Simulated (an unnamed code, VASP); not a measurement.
# BaSn5 in two plane-wave programs

One calculation is typed for both programs; each brings its own data sets and cutoff. How far apart do they land?

Main program and level: unnamed code; plane waves, with VASP 6.6.1 beside it; relaxation of cell and atoms at r2SCAN.

### Step 1. The structure

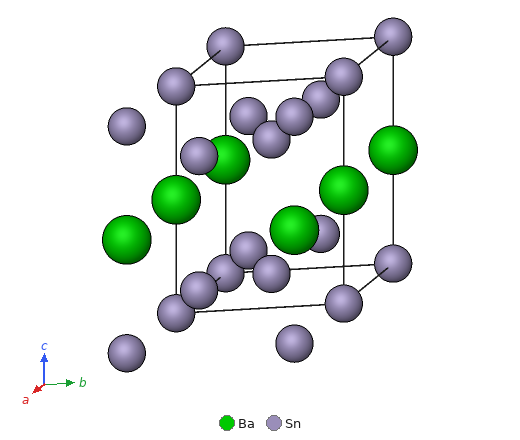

The cell as given, slightly off an axis (barium green, tin purple). 2×1×1 cells are drawn. Some periodic images of atoms are drawn too.

### Step 2. The unnamed code: relaxation of cell and atoms, r2SCAN

The unnamed code runs on its default PAW (the set named soft_2) files.

The relaxed volume is the usual yardstick between codes: its relative difference is about their pressure difference at one cell divided by the bulk modulus.

File input.yaml:

```yaml
crystal:
  lattice:
    - [5.3873463238, 0.0, 0.0]
    - [-2.6936731619, 4.6655787754, 0.0]
    - [0.0, 0.0, 7.31305726]
  atoms:
    - { symbol: Ba, position: [0.0, 0.0, 0.5] }
    - { symbol: Sn, position: [0.66666667, 0.33333333, 0.79599496] }
    - { symbol: Sn, position: [0.0, 0.0, 0.0] }
    - { symbol: Sn, position: [0.66666667, 0.33333333, 0.20400504] }
    - { symbol: Sn, position: [0.33333333, 0.66666667, 0.20400504] }
    - { symbol: Sn, position: [0.33333333, 0.66666667, 0.79599496] }
hamiltonian:
  xc: r2scan
  pseudopotentials: { kind: paw }
kpoints:
  mp_grid: { grid: [5, 5, 3] }
scf:
  occupations: { method: fermi_dirac, width: 0.05 }
relax:
  f_tol: 0.01
  max_steps: 60
  cell: { stress_tol: 0.05 }
output:
  forces: true
  stress: true
```

Started as:

```sh
$ dft run input.yaml --threads 4 --pin off --max-ram 9216MiB --backend cpu --events-out ev --progress --plain --runs-dir out
```

Numbers of over 12 decimals in the logs are rounded to 6 here.

The program printed:

```text
Engine: dft, aarch64-unknown-linux-gnu
Pseudopotentials: kind: paw
Pseudopotential: Ba, paw, valence charge 10, recommended cutoff 500 eV (meta_gga), Ba.paw
Pseudopotential: Sn, paw, valence charge 14, recommended cutoff 500 eV (meta_gga), Sn.paw
Functional definition: r2SCAN
  parameter k0 = 0.174
  parameter k1 = 0.065
  parameter a1 = 4.9479
  exchange = r2scan_x(k0 = k0, k1 = k1, a1 = a1)
  correlation = r2scan_c
Crystal: 6 atoms, lattice volume = 183.814 Å³
Basis set: ecut = 500 eV, 4695 PW (Γ), exchange–correlation on 160×160×216 points (64 copies of the dense FFT grid, shifted against one another)
Bands: 48, of which v1, the nominal top of the filled ones, is band 40 counted from 1 (39 counted from 0)
Symmetry: 24 space group operations
Space group: P6/mmm (ITA 191), of the structure as read, at distance tolerance 5.7e-5 Å
k-points: 10 of 75
Non-local potential: Ba, projectors of the file, l = 0: 3, l = 1: 2, l = 2: 2, l = 3: 2
Non-local potential: Sn, projectors of the file, l = 0: 2, l = 1: 2, l = 2: 2, l = 3: 2
PAW form: soft (Blöchl's): semilocal exchange-correlation on the pseudo side does not see the compensation charge
PAW frozen core: Ba, regenerated for the run's functional (the file was generated under x = pbe(κ = 0.804, μ = 0.219515), c = pbe(β = 0.066725))
PAW frozen core: Sn, regenerated for the run's functional (the file was generated under x = pbe(κ = 0.804, μ = 0.219515), c = pbe(β = 0.066725))
PAW one-centre angular grid: Ba, 302 points (default); XC on 160 Gauss nodes
PAW one-centre angular grid: Sn, 590 points (default); XC on 249 of its mesh's 2787 points in the sphere
Initial density: superposition of atomic densities (neutral atoms: chi_scale 0, normalization atom), corrected by the library's trained network
Initial wavefunctions: pseudopotential atomic-orbital guess
Functional: x = r2scan, c = r2scan; τ floored in thin density (d = 2e-4 eV/Å³)
SCF iter   1: F=—  HF=-36159.093383 eV  |F-HF|=—  |Δ(HF+E_count)|=         —  Δρ=5.27e-3  dr2=4.22e-2  dr2_τ=6.22e-3  ethr=1.77e-3  ⟨swp⟩=8.4  Hψ=2126  notcnv=0  defer=4
preconditioner: auto → Kerker (q_TF=auto, 2.375 Å⁻¹)  [metal: Δε(μ)=0.031 eV  Ē_g=18.907 eV  σ=0.050 eV  W_gap=0.15  n_scr=40 (ndim 8)  ℏωp=24.2 eV  f_vac=0.000  D(μ)=2.99/eV (n_scr^D=20)]
SCF iter   2: F=—  HF=-36159.177631 eV  |F-HF|=—  |Δ(HF+E_count)|=   8.42e-2  Δρ=2.85e-3  dr2=1.72e-2  dr2_τ=2.56e-4  ethr=5.27e-5  ⟨swp⟩=2.8  Hψ=1016  notcnv=0  defer=10
SCF iter   3: F=—  HF=-36159.178089 eV  |F-HF|=—  |Δ(HF+E_count)|=   4.59e-4  Δρ=8.52e-4  dr2=2.59e-3  dr2_τ=4.97e-5  ethr=2.15e-5  ⟨swp⟩=2.4  Hψ=736  notcnv=0  defer=10
SCF iter   4: F=—  HF=-36159.178055 eV  |F-HF|=—  |Δ(HF+E_count)|=   3.49e-5  Δρ=3.20e-4  dr2=3.58e-4  dr2_τ=3.20e-6  ethr=3.24e-6  ⟨swp⟩=2.8  Hψ=896  notcnv=0  defer=10
SCF iter   5: F=—  HF=-36159.178107 eV  |F-HF|=—  |Δ(HF+E_count)|=   5.26e-5  Δρ=1.06e-4  dr2=5.59e-5  dr2_τ=2.83e-7  ethr=4.47e-7  ⟨swp⟩=2.0  Hψ=847  notcnv=0  defer=10
SCF iter   6: F=—  HF=-36159.178174 eV  |F-HF|=—  |Δ(HF+E_count)|=   6.68e-5  Δρ=3.36e-5  dr2=7.66e-6  dr2_τ=7.68e-8  ethr=6.99e-8  ⟨swp⟩=2.0  Hψ=643  notcnv=0  defer=10
SCF iter   7: F=—  HF=-36159.178175 eV  |F-HF|=—  |Δ(HF+E_count)|=   5.95e-7  Δρ=1.61e-5  dr2=1.21e-6  dr2_τ=2.72e-8  ethr=9.58e-9  ⟨swp⟩=3.0  Hψ=949  notcnv=0  defer=10
SCF iter   8: F=—  HF=-36159.178174 eV  |F-HF|=—  |Δ(HF+E_count)|=   7.93e-8  Δρ=5.42e-6  dr2=1.80e-7  dr2_τ=2.29e-9  ethr=1.51e-9  ⟨swp⟩=3.0  Hψ=953  notcnv=0  defer=10
SCF iter   9: F=-36159.178174 eV  HF=-36159.178174 eV  |F-HF|=2.55e-9  |Δ(HF+E_count)|=   5.76e-9  Δρ=1.42e-6  dr2=6.03e-9  dr2_τ=7.72e-11  ethr=1.25e-10  ⟨swp⟩=5.0  Hψ=1669  notcnv=0
SCF 1 converged in 9 iterations: F = -36159.178174 eV  dr2 = 6.03e-9
  greatest PAW one-centre occupation: 0.991 electrons in one spin orbital (limit 2), on the Sn atom at site 2 (counted from 0), in its partial waves of l = 2
relax step   1: F+E_penalty+E_count = -36159.17817445 eV  Δ(F+E_penalty+E_count) = +0.000e0 eV  max|allowed force component| = 1.222e-1 eV/Å  Δτ_max = 0.0000 Å  P = -0.530 GPa  Ω = 183.814 Å³  (9 SCF iters, dr2 threshold 1.00e-7 eV, accepted)
[...]
relax step   2: F+E_penalty+E_count = -36159.19406841 eV  Δ(F+E_penalty+E_count) = -1.589e-2 eV  max|allowed force component| = 4.448e-2 eV/Å  Δτ_max = 0.0401 Å  P = -0.096 GPa  Ω = 180.197 Å³  energy of the carried Pulay correction = +8.104e-5 eV  (7 SCF iters, dr2 threshold 6.00e-7 eV, accepted)
[...]
relax step   3: F+E_penalty+E_count = -36159.19590026 eV  Δ(F+E_penalty+E_count) = -1.832e-3 eV  max|allowed force component| = 9.525e-4 eV/Å  Δτ_max = 0.0011 Å  P = +0.053 GPa  Ω = 179.577 Å³  energy of the carried Pulay correction = +9.510e-5 eV  (5 SCF iters, dr2 threshold 6.00e-7 eV, accepted)
[...]
relax step   4: F+E_penalty+E_count = -36159.19600656 eV  Δ(F+E_penalty+E_count) = -1.063e-4 eV  max|allowed force component| = 2.770e-3 eV/Å  Δτ_max = 0.0007 Å  P = +0.019 GPa  Ω = 179.688 Å³  energy of the carried Pulay correction = +9.258e-5 eV  (6 SCF iters, dr2 threshold 2.14e-8 eV, accepted)
[...]
relax step   5: F+E_penalty+E_count = -36159.19593774 eV  Δ(F+E_penalty+E_count) = +6.882e-5 eV  max|allowed force component| = 2.797e-3 eV/Å  Δτ_max = 0.0000 Å  P = +0.019 GPa  Ω = 179.688 Å³  stress off target by 2.20e-2 GPa  SCF on the basis re-selected at this cell (its energy is not comparable with the rows above)  (5 SCF iters)
basis re-selected at this cell: Δ(F+E_penalty+E_count) = +6.882e-5 eV, ΔP = -0.001 GPa vs the last step (what re-selecting the basis moved, of the pressure what is left beyond the Pulay correction that the steps carried, after the strain that the cell walked since its last selection, with what the two solves' SCF thresholds leave and, on support functions, any second-order correction that the steps lacked; it is no m [...]
SCF converged after 5 iterations
Free energy (F): -36159.195938 eV
Harris-Foulkes:  -36159.195938 eV  (|F-HF|=7.28e-12)
Internal energy: -36159.175172 eV  (E = F + TS)
E sigma→0 (E₀):  -36159.185555 eV
Entropy (-TS):   -0.020765 eV (-3.461 meV/atom)
Fermi energy:    10.425138 eV
--- Per-component energies (eV) ---
  E_band       = -525.260987
  E_kinetic    = 1100.547813
  E_local      = -5284.323932  (includes V_loc(G=0)·N_el)
  E_nonlocal   = -108.842942
  E_hartree    = 3125.186170
  E_xc         = -2031.264670
  E_vxc        = -671.402609  (∫ρ·V_xc dr)
  E_paw        = -26046.422366  (= ΣΔE_a)
  E_vpaw       = -1852.345681  (= ΣTr[D̂ρ^β])
  E_aug_tail   = -0.000002  (compensation charges beyond the density's cutoff)
  E_vtau       = 40.733950  (kinetic-family band-sum trace: ∫τ·v_τ [+ j·A + Jᵃ·Aᵃ] dr)
  E_ewald      = -6917.802258
  E_core_change = 3.747015  (= ΣΔE_core)
  E_smearing   = -0.020765  (= −TS)
  E_closure    = 0.000000  (closes the sum)
  Σ components = -36159.195938   (vs F -36159.195938, Δ=0.00e0)
--- Forces (eV/Å), atoms counted from 1 ---
  atom   1  Ba     0.00000000     0.00000000     0.00000000
  atom   2  Sn     0.00000000    -0.00000000    -0.00279654
  atom   3  Sn     0.00000000     0.00000000     0.00000000
  atom   4  Sn     0.00000000    -0.00000000     0.00279654
  atom   5  Sn     0.00000000     0.00000000     0.00279654
  atom   6  Sn     0.00000000     0.00000000    -0.00279654
  max |Σ_I F_I| component: 5.55e-17 eV/Å
--- Stress (GPa, compression-positive) ---
        0.021972      -0.000000       0.000000
        0.000000       0.021972       0.000000
        0.000000       0.000000       0.011972
  P = ⅓ Tr σ = 0.0186 GPa (0.186 kbar)
--- Relaxed structure (4 steps of the walk, 4 accepted, 1 SCFs on fresh bases) ---
  F+E_penalty+E_count = -36159.19593774 eV   max|allowed force component| = 2.797e-3 eV/Å   (the final SCF, on the basis selected at the relaxed cell)
  cell:  # Å, volume = 179.6877 Å³
    - [5.380117, 0.0, 0.0]
    - [-2.690059, 4.659318, 0.0]
    - [0.0, 0.0, 7.168102]
  atoms:
    - { symbol: Ba, position: [0, 0, 0.500000] }
    - { symbol: Sn, position: [0.666667, 0.333333, 0.790256] }
    - { symbol: Sn, position: [0, 0, -1.5319752123774396e-19] }
    - { symbol: Sn, position: [0.666667, 0.333333, 0.209744] }
    - { symbol: Sn, position: [0.333333, 0.666667, 0.209744] }
    - { symbol: Sn, position: [0.333333, 0.666667, 0.790256] }
```

Run time: 17 s. Hardware: 4 threads of Arm Neoverse V1, shared host; peak memory 0.94 GiB.

### Step 3. VASP: relaxation of cell and atoms, r2SCAN

The same cell, functional, mesh and smearing now go to VASP, with its own data sets and cutoff.

Lines of VASP's logs that name or quote its potential files are left out.

File INCAR:

```
SYSTEM = BaSn5
PREC = Accurate
ENCUT = 520
EDIFF = 1E-06
NELM = 100
ISMEAR = -1
SIGMA = 0.05
LREAL = .FALSE.
ALGO = Normal
METAGGA = R2SCAN
LASPH = .TRUE.
NBANDS = 49
LORBIT = 11
LWAVE = .FALSE.
LCHARG = .FALSE.
KPAR = 4
IBRION = 2
NSW = 60
ISIF = 3
EDIFFG = -0.01
```

File POSCAR:

```
BaSn5
1.0
    5.3873463238      0.0000000000      0.0000000000
   -2.6936731619      4.6655787754      0.0000000000
    0.0000000000      0.0000000000      7.3130572600
Ba Sn
1 5
Direct
    0.0000000000      0.0000000000      0.5000000000
    0.6666666700      0.3333333300      0.7959949600
    0.0000000000      0.0000000000      0.0000000000
    0.6666666700      0.3333333300      0.2040050400
    0.3333333300      0.6666666700      0.2040050400
    0.3333333300      0.6666666700      0.7959949600
```

File KPOINTS:

```
Automatic mesh
0
Gamma
5 5 3
0 0 0
```

The projector-augmented-wave data sets are Ba_sv and Sn_d (PBE family, release 64).

Started as:

```sh
$ mpirun -np 4 vasp_std
```

The program printed:

```text
[banner, memory and clock lines left out]
running    4 mpi-ranks, on    1 nodes
 distrk:  each k-point on    1 cores,    4 groups
 distr:  one band on    1 cores,    1 groups

 POSCAR found type information on POSCAR BaSn
 POSCAR found :  2 types and       6 ions
|                                                                             |
|               ----> ADVICE to this user running VASP <----                  |
|                                                                             |
|     You enforced a specific xc type in the INCAR file but a different       |
|     [... a line on the potential file left out ...]
|     I HOPE YOU KNOW WHAT YOU ARE DOING!                                     |
|                                                                             |

 LDA part: xc-table for (None), standard interpolation
 POSCAR, INCAR and KPOINTS ok, starting setup
 FFT: planning ... GRIDC
 FFT: planning ... GRID_SOFT
 FFT: planning ... GRID
 WAVECAR not read
 entering main loop
       N       E                     dE             d eps       ncg     rms          rms(c)
DAV:   1     0.796656530886E+03    0.79666E+03   -0.39236E+04  1012   0.240E+03
DAV:   2    -0.164450398550E+02   -0.81310E+03   -0.79015E+03   980   0.656E+02
DAV:   3    -0.155333326486E+03   -0.13889E+03   -0.13487E+03  1177   0.227E+02
DAV:   4    -0.164194466405E+03   -0.88611E+01   -0.87514E+01  1245   0.593E+01
DAV:   5    -0.164629130502E+03   -0.43466E+00   -0.43361E+00  1520   0.114E+01    0.685E+00
DAV:   6    -0.151569826003E+03    0.13059E+02   -0.43220E+00  1253   0.200E+01    0.339E+00
DAV:   7    -0.151604096628E+03   -0.34271E-01   -0.25018E-01  1272   0.259E+00    0.171E+00
DAV:   8    -0.151613911471E+03   -0.98148E-02   -0.45083E-02  1381   0.142E+00    0.168E-01
DAV:   9    -0.151614179669E+03   -0.26820E-03   -0.64355E-03  1207   0.764E-01    0.115E-01
DAV:  10    -0.151614369788E+03   -0.19012E-03   -0.13683E-03  1271   0.397E-01    0.437E-02
DAV:  11    -0.151614436136E+03   -0.66348E-04   -0.15837E-04  1142   0.146E-01    0.190E-02
DAV:  12    -0.151614439944E+03   -0.38085E-05   -0.43702E-05  1350   0.559E-02    0.742E-03
DAV:  13    -0.151614442794E+03   -0.28499E-05   -0.11485E-05  1231   0.299E-02    0.318E-03
DAV:  14    -0.151614441550E+03    0.12441E-05   -0.11171E-06   674   0.877E-03    0.148E-03
DAV:  15    -0.151614440968E+03    0.58195E-06   -0.37270E-07   651   0.629E-03
   1 F= -.15161444E+03 E0= -.15160211E+03  d E =-.151614E+03
[...]
2 F= -.15161853E+03 E0= -.15160659E+03  d E =-.408973E-02
[...]
3 F= -.15161917E+03 E0= -.15160738E+03  d E =-.472573E-02
[...]
4 F= -.15161843E+03 E0= -.15160694E+03  d E =-.398822E-02
[...]
5 F= -.15161923E+03 E0= -.15160752E+03  d E =-.479198E-02
[...]
6 F= -.15162233E+03 E0= -.15161081E+03  d E =-.309948E-02
[...]
7 F= -.15162446E+03 E0= -.15161338E+03  d E =-.522803E-02
 curvature:  -2.06 expect dE=-0.387E-02 dE for cont linesearch -0.139E-05
 trial: gam= 0.46487 g(F)=  0.187E-03 g(S)=  0.169E-02 ort =-0.674E-04 (trialstep = 0.134E+01)
 search vector abs. value=  0.327E-02
 bond charge predicted
       N       E                     dE             d eps       ncg     rms          rms(c)
DAV:   1    -0.151646824285E+03   -0.22363E-01   -0.94764E-01  1131   0.524E+00    0.802E-01
DAV:   2    -0.151633092834E+03    0.13731E-01   -0.50494E-02  1140   0.224E+00    0.482E-01
DAV:   3    -0.151625308873E+03    0.77840E-02   -0.14141E-02  1481   0.122E+00    0.846E-02
DAV:   4    -0.151625800997E+03   -0.49212E-03   -0.53112E-03  1050   0.575E-01    0.474E-02
DAV:   5    -0.151625809698E+03   -0.87013E-05   -0.19077E-04  1421   0.102E-01    0.317E-02
DAV:   6    -0.151625815103E+03   -0.54056E-05   -0.93356E-06  1266   0.397E-02    0.121E-02
DAV:   7    -0.151625817610E+03   -0.25065E-05   -0.54099E-06  1005   0.166E-02    0.167E-03
DAV:   8    -0.151625817556E+03    0.53953E-07   -0.28044E-07   542   0.628E-03
   8 F= -.15162582E+03 E0= -.15161526E+03  d E =-.135658E-02
 trial-energy change:   -0.001357  1 .order   -0.001327   -0.002473   -0.000182
 step:   1.4345(harm=  1.4425)  dis= 0.00358  next Energy=  -151.625824 (dE=-0.136E-02)
 reached required accuracy - stopping structural energy minimisation
```

[end of part 1 of 2]

[Lines on the potential files, build, host, timing and source positions are cut from VASP's logs without a mark.]

[Logs are printed without paths, hosts, clocks, repeated set-up lines and the standing remarks that a program may print on its own settings, such as how far it seeks lower states.]

[Hosts, paths, dates, database ids (printed as entryN), source tags and the programs' standing remarks are cut or masked in the printed files.]
